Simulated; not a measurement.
# The series with 38 electrons, Sr to Ds⁷²⁺

Aim: how levels and radii change as the nucleus grows at a fixed number of electrons, each ion in its NIST ground configuration.

The numbers are computed with a radial shooting solver on a logarithmic mesh, Libxc functionals (Dirac Kohn-Sham, PBE, spin-unpolarised, spherical densities, finite nucleus; open shells are shared between the two j in proportion to 2j + 1), except any that are marked as measured or tabulated.

## 1. The atom as given

* electrons: 38
* ions: Sr, Pd⁸⁺, Xe¹⁶⁺, Sm²⁴⁺, Yb³²⁺, Pt⁴⁰⁺, Rn⁴⁸⁺, Pu⁵⁶⁺, No⁶⁴⁺, Ds⁷²⁺
* configuration: NIST ground configuration of each

In the logs a row gives level, spin channel, occupation and eigenvalue; Etot, Ekin, Encl (electron-nucleus), Eh (Hartree) and Exc are energies, all in hartree; err is the last residual, it the number of iterations.

## 2. Sr, [Kr] 5s2

Settings of this run:

```text
Z 38
configuration [Kr] 5s2
relativity Dirac
functional pbe,pbe
spin unpolarised
j_filling average
nucleus finite rms 4.224 fm
c 137.035999084
```

The program printed:

```text
1s1/2   1   2.0000        -585.43914607
2s1/2   1   2.0000         -79.25963610
2p1/2   1   2.0000         -72.13006126
2p3/2   1   4.0000         -69.61611649
3s1/2   1   2.0000         -12.25977756
3p1/2   1   2.0000          -9.67066405
3p3/2   1   4.0000          -9.28527721
3d3/2   1   4.0000          -4.74203693
3d5/2   1   6.0000          -4.67478530
4s1/2   1   2.0000          -1.50242499
4p1/2   1   2.0000          -0.86741050
4p3/2   1   4.0000          -0.82477802
5s1/2   1   2.0000          -0.12957193
Etot -3179.7659296781185
Ekin 3275.3801831352503
Encl -7673.168593781607
Eh 1323.096980578248
Exc -105.07449961000916
err 5.181537734187896e-09
it 14
```

5s1/2 is the highest filled level (-3.526 eV).

Radial moments (bohr):

```tsv
level	occupation	energy (eV)	<r>	outermost maximum (interpolated)	90 % within	nodes
3p1/2	2	-263.15	0.4913	0.425	0.747	1
3p3/2	4	-252.67	0.5018	0.434	0.762	1
3d3/2	4	-129.04	0.4962	0.375	0.805	0
3d5/2	6	-127.21	0.4998	0.378	0.810	0
4s1/2	2	-40.883	1.357	1.19	1.99	3
4p1/2	2	-23.603	1.545	1.31	2.32	2
4p3/2	4	-22.443	1.579	1.34	2.37	2
5s1/2	2	-3.526	4.333	3.70	6.43	4
```

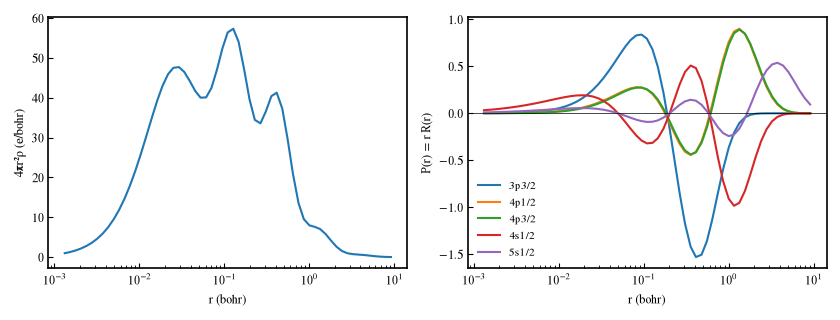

Radial density (left) and radial functions of outer levels (right).

## 3. Pd⁸⁺, [Kr] 4d2

Settings of this run:

```text
Z 46
configuration [Kr] 4d2 5s0 5p0
relativity Dirac
functional pbe,pbe
spin unpolarised
j_filling average
nucleus finite rms 4.5318 fm
c 137.035999084
```

The program printed:

```text
1s1/2   1   2.0000        -893.00029980
2s1/2   1   2.0000        -135.05800137
2p1/2   1   2.0000        -125.67261657
2p3/2   1   4.0000        -119.81541558
3s1/2   1   2.0000         -28.74682698
3p1/2   1   2.0000         -25.04599722
3p3/2   1   4.0000         -24.02024333
3d3/2   1   4.0000         -17.48061983
3d5/2   1   6.0000         -17.27535696
4s1/2   1   2.0000          -8.15330460
4p1/2   1   2.0000          -6.94080753
4p3/2   1   4.0000          -6.74673786
4d3/2   1   0.8000          -4.79492322
4d5/2   1   1.2000          -4.76400070
5s1/2   1   0.0000          -3.47054914
5p1/2   1   0.0000          -3.05612321
5p3/2   1   0.0000          -3.00273473
Etot -5029.088232350436
Ekin 5254.08710717324
Encl -11984.705295083455
Eh 1840.6736565593724
Exc -139.1437009995931
err 7.618286942960675e-09
it 14
```

Highest occupied level: 4d5/2 at -129.64 eV.

## 4. Xe¹⁶⁺, [Kr] 4d2

Settings of this run:

```text
Z 54
configuration [Kr] 4d2 5s0 5p0
relativity Dirac
functional pbe,pbe
spin unpolarised
j_filling average
nucleus finite rms 4.7859 fm
c 137.035999084
```

The program printed:

```text
1s1/2   1   2.0000       -1276.50966368
2s1/2   1   2.0000        -210.74081838
2p1/2   1   2.0000        -198.89368472
2p3/2   1   4.0000        -186.95651506
3s1/2   1   2.0000         -53.99042496
3p1/2   1   2.0000         -49.07999260
3p3/2   1   4.0000         -46.78295411
3d3/2   1   4.0000         -38.19238443
3d5/2   1   6.0000         -37.70297965
4s1/2   1   2.0000         -19.75746764
4p1/2   1   2.0000         -17.91659313
4p3/2   1   4.0000         -17.36283558
4d3/2   1   0.8000         -14.30085772
4d5/2   1   1.2000         -14.19411668
5s1/2   1   0.0000          -9.94053789
5p1/2   1   0.0000          -9.18453894
5p3/2   1   0.0000          -8.98959685
Etot -7353.865781377797
Ekin 7819.138875637988
Encl -17340.648965436085
Eh 2341.0317561922793
Exc -173.38744777198144
err 3.6441160937702203e-09
it 14
```

The top filled level is 4d5/2, -386.24 eV.

## 5. Sm²⁴⁺, [Kr] 4d2

Settings of this run:

```text
Z 62
configuration [Kr] 4d2 5s0 5p0
relativity Dirac
functional pbe,pbe
spin unpolarised
j_filling average
nucleus finite rms 5.0819 fm
c 137.035999084
```

The program printed:

```text
1s1/2   1   2.0000       -1740.89227897
2s1/2   1   2.0000        -307.29237511
2p1/2   1   2.0000        -292.75376300
2p3/2   1   4.0000        -270.58556447
3s1/2   1   2.0000         -87.82541119
3p1/2   1   2.0000         -81.60770067
3p3/2   1   4.0000         -77.04085517
3d3/2   1   4.0000         -66.35002032
3d5/2   1   6.0000         -65.35062471
4s1/2   1   2.0000         -35.95820640
4p1/2   1   2.0000         -33.45284647
4p3/2   1   4.0000         -32.20080764
4d3/2   1   0.8000         -28.04682152
4d5/2   1   1.2000         -27.78762083
5s1/2   1   0.0000         -19.29729111
5p1/2   1   0.0000         -18.18622285
5p3/2   1   0.0000         -17.69878723
Etot -10175.750239722694
Ekin 11055.503018323301
Encl -23869.805811303304
Eh 2847.2226941797308
Exc -208.67014092242255
err 2.05924799478391e-09
it 14
```

The top filled level is 4d5/2, -756.14 eV.

## 6. Yb³²⁺, [Kr] 4d2

Settings of this run:

```text
Z 70
configuration [Kr] 4d2 5s0 5p0
relativity Dirac
functional pbe,pbe
spin unpolarised
j_filling average
nucleus finite rms 5.3108 fm
c 137.035999084
```

The program printed:

```text
1s1/2   1   2.0000       -2293.30622784
2s1/2   1   2.0000        -426.75851562
2p1/2   1   2.0000        -409.25546272
2p3/2   1   4.0000        -370.76976982
3s1/2   1   2.0000        -130.78245009
3p1/2   1   2.0000        -123.14619890
3p3/2   1   4.0000        -114.80180960
3d3/2   1   4.0000        -101.95487642
3d5/2   1   6.0000        -100.12087770
4s1/2   1   2.0000         -56.93369946
4p1/2   1   2.0000         -53.71905789
4p3/2   1   4.0000         -51.24398700
4d3/2   1   0.8000         -45.99245607
4d5/2   1   1.2000         -45.46563909
5s1/2   1   0.0000         -31.60321431
5p1/2   1   0.0000         -30.11683607
5p3/2   1   0.0000         -29.09870266
Etot -13525.516504214214
Ekin 15086.878985246613
Encl -31732.36803081709
Eh 3365.4168720475254
Exc -245.4443306912574
err 1.3111793270598104e-09
it 14
```

The top filled level is 4d5/2, -1237.2 eV.

## 7. Pt⁴⁰⁺, [Kr] 4d2

Settings of this run:

```text
Z 78
configuration [Kr] 4d2 5s0 5p0
relativity Dirac
functional pbe,pbe
spin unpolarised
j_filling average
nucleus finite rms 5.427 fm
c 137.035999084
```

The program printed:

```text
1s1/2   1   2.0000       -2943.40497078
2s1/2   1   2.0000        -572.02805201
2p1/2   1   2.0000        -551.23402045
2p3/2   1   4.0000        -487.66908930
3s1/2   1   2.0000        -183.68703283
3p1/2   1   2.0000        -174.50026354
3p3/2   1   4.0000        -160.16101790
3d3/2   1   4.0000        -145.09214749
3d5/2   1   6.0000        -141.97960459
4s1/2   1   2.0000         -82.99591600
4p1/2   1   2.0000         -79.01638779
4p3/2   1   4.0000         -74.53403447
4d3/2   1   0.8000         -68.16708708
4d5/2   1   1.2000         -67.21012338
5s1/2   1   0.0000         -46.99996775
5p1/2   1   0.0000         -45.11268466
5p3/2   1   0.0000         -43.20428595
Etot -17444.587601620035
Ekin 20093.719421180704
Encl -41154.69339707453
Eh 3900.610881473896
Exc -284.22450720010403
err 1.2510068966303659e-09
it 14
```

The top filled level is 4d5/2, -1828.9 eV.

## 8. Rn⁴⁸⁺, [Kr] 4d2

Settings of this run:

```text
Z 86
configuration [Kr] 4d2 5s0 5p0
relativity Dirac
functional pbe,pbe
spin unpolarised
j_filling average
nucleus finite rms 5.6915 fm
c 137.035999084
```

The program printed:

```text
1s1/2   1   2.0000       -3704.07568852
2s1/2   1   2.0000        -747.09345244
2p1/2   1   2.0000        -722.67011024
2p3/2   1   4.0000        -621.49447792
3s1/2   1   2.0000        -247.69765877
3p1/2   1   2.0000        -236.81428520
3p3/2   1   4.0000        -213.25888215
3d3/2   1   4.0000        -195.89089924
3d5/2   1   6.0000        -190.91431502
4s1/2   1   2.0000        -114.58896802
4p1/2   1   2.0000        -109.78013263
4p3/2   1   4.0000        -102.14072063
4d3/2   1   0.8000         -94.63189108
4d5/2   1   1.2000         -93.02516865
5s1/2   1   0.0000         -65.69726601
5p1/2   1   0.0000         -63.37942454
5p3/2   1   0.0000         -60.05102852
Etot -21988.45657670755
Ekin 26342.177010893614
Encl -52463.164026777944
Eh 4458.213494200715
Exc -325.68305502393434
err 1.11015790378305e-09
it 14
```

4d5/2 is the highest filled level (-2531.3 eV).

## 9. Pu⁵⁶⁺, [Kr] 4d2

Settings of this run:

```text
Z 94
configuration [Kr] 4d2 5s0 5p0
relativity Dirac
functional pbe,pbe
spin unpolarised
j_filling average
nucleus finite rms 5.8948 fm
c 137.035999084
```

The program printed:

```text
1s1/2   1   2.0000       -4593.25187753
2s1/2   1   2.0000        -957.61415517
2p1/2   1   2.0000        -929.28113284
2p3/2   1   4.0000        -772.48717494
3s1/2   1   2.0000        -324.44479570
3p1/2   1   2.0000        -311.71907808
3p3/2   1   4.0000        -274.26741288
3d3/2   1   4.0000        -254.51115327
3d5/2   1   6.0000        -246.91949198
4s1/2   1   2.0000        -152.33330302
4p1/2   1   2.0000        -146.62642075
4p3/2   1   4.0000        -134.15332950
4d3/2   1   0.8000        -125.46924402
4d5/2   1   1.2000        -122.92540850
5s1/2   1   0.0000         -87.98930070
5p1/2   1   0.0000         -85.20945171
5p3/2   1   0.0000         -79.68774753
Etot -27233.977040161848
Ekin 34245.63112528098
Encl -66153.83836382307
Eh 5045.017679982469
Exc -370.7874816022261
err 1.4793744513984606e-08
it 13
```

The top filled level is 4d5/2, -3345.0 eV.

## 10. No⁶⁴⁺, [Kr] 4d2

Settings of this run:

```text
Z 102
configuration [Kr] 4d2 5s0 5p0
relativity Dirac
functional pbe,pbe
spin unpolarised
j_filling average
nucleus finite rms 5.8989 fm
c 137.035999084
```

The program printed:

```text
1s1/2   1   2.0000       -5636.80259774
2s1/2   1   2.0000       -1211.89084200
2p1/2   1   2.0000       -1179.62290233
2p3/2   1   4.0000        -940.89838185
3s1/2   1   2.0000        -416.28178676
3p1/2   1   2.0000        -401.61333239
3p3/2   1   4.0000        -343.38217360
3d3/2   1   4.0000        -321.13625927
3d5/2   1   6.0000        -309.98733829
4s1/2   1   2.0000        -197.11046044
4p1/2   1   2.0000        -190.44668150
4p3/2   1   4.0000        -170.67668853
4d3/2   1   0.8000        -160.77817007
4d5/2   1   1.2000        -156.93046366
5s1/2   1   0.0000        -114.29089038
5p1/2   1   0.0000        -111.02236647
5p3/2   1   0.0000        -102.17365883
Etot -33291.63223698979
Ekin 44482.79331386604
Encl -83023.79067923379
Eh 5670.402349923796
Exc -421.03722154583727
err 9.260047653787309e-09
it 13
```

4d5/2 is the highest filled level (-4270.3 eV).

## 11. Ds⁷²⁺, [Kr] 4d2

Settings of this run:

```text
Z 110
configuration [Kr] 4d2 5s0 5p0
relativity Dirac
functional pbe,pbe
spin unpolarised
j_filling average
nucleus finite rms 6.0522 fm
c 137.035999084
```

The program printed:

```text
1s1/2   1   2.0000       -6870.36406216
2s1/2   1   2.0000       -1521.96206274
2p1/2   1   2.0000       -1487.18169177
2p3/2   1   4.0000       -1126.97721221
3s1/2   1   2.0000        -526.56744873
3p1/2   1   2.0000        -510.18614444
3p3/2   1   4.0000        -420.81873613
3d3/2   1   4.0000        -395.96961993
3d5/2   1   6.0000        -380.10293974
4s1/2   1   2.0000        -250.15717620
4p1/2   1   2.0000        -242.58123156
4p3/2   1   4.0000        -211.82970234
4d3/2   1   0.8000        -200.67277288
4d5/2   1   1.2000        -195.06229474
5s1/2   1   0.0000        -145.17737213
5p1/2   1   0.0000        -141.43983547
5p3/2   1   0.0000        -127.57722637
Etot -40318.99861874791
Ekin 58154.034401954676
Encl -104342.0651374094
Eh 6347.8082463366845
Exc -478.77612962987274
err 3.3720094839528386e-10
it 15
```

Highest occupied level: 4d5/2 at -5307.9 eV.

## 12. Results

```tsv
ion	E (hartree)	ε(3d5/2) (eV)	ε(4s1/2) (eV)	ε(4p1/2) (eV)	ε(4p3/2) (eV)	ε(5s1/2, empty in some) (eV)	<r>(4p3/2) (bohr)
Sr	-3179.76593	-127.21	-40.883	-23.603	-22.443	-3.526	1.579
Pd⁸⁺	-5029.08823	-470.09	-221.86	-188.87	-183.59	-94.438	0.9686
Xe¹⁶⁺	-7353.86578	-1026.0	-537.63	-487.54	-472.47	-270.50	0.7070
Sm²⁴⁺	-10175.7502	-1778.3	-978.47	-910.30	-876.23	-525.11	0.5596
Yb³²⁺	-13525.5165	-2724.4	-1549.2	-1461.8	-1394.4	-859.97	0.4635
Pt⁴⁰⁺	-17444.5876	-3863.5	-2258.4	-2150.1	-2028.2	-1278.9	0.3953
Rn⁴⁸⁺	-21988.4566	-5195.0	-3118.1	-2987.3	-2779.4	-1787.7	0.3442
Pu⁵⁶⁺	-27233.9770	-6719.0	-4145.2	-3989.9	-3650.5	-2394.3	0.3044
No⁶⁴⁺	-33291.6322	-8435.2	-5363.6	-5182.3	-4644.3	-3110.0	0.2724
Ds⁷²⁺	-40318.9986	-10343.1	-6807.1	-6601.0	-5764.2	-3950.5	0.2460
```

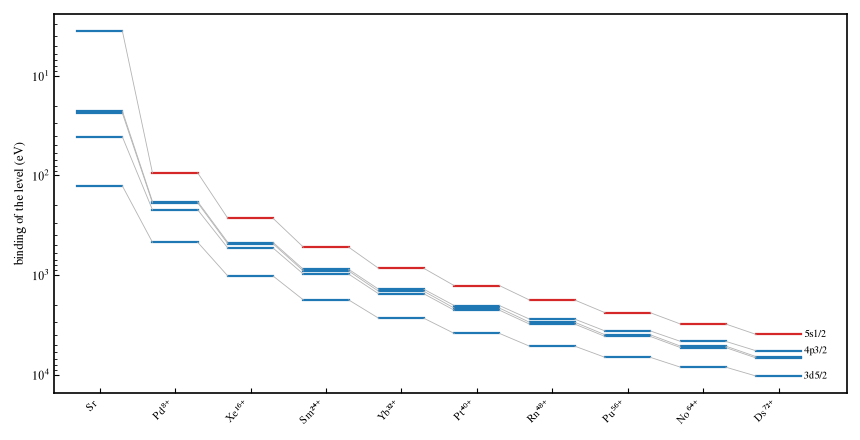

The outer levels along the series, on a logarithmic scale; empty levels red.

What this shows: Between Sr and Ds⁷²⁺, 4p3/2 binds 257 times more strongly and its mean radius falls by a factor 6.42. The order of these tabulated levels, which need not hold every outer shell, does not change along the series.

Time and hardware: 10 timed runs behind this took 0.11 to 0.12 s of wall time each (median 0.11 s), on one thread (processor not recorded).
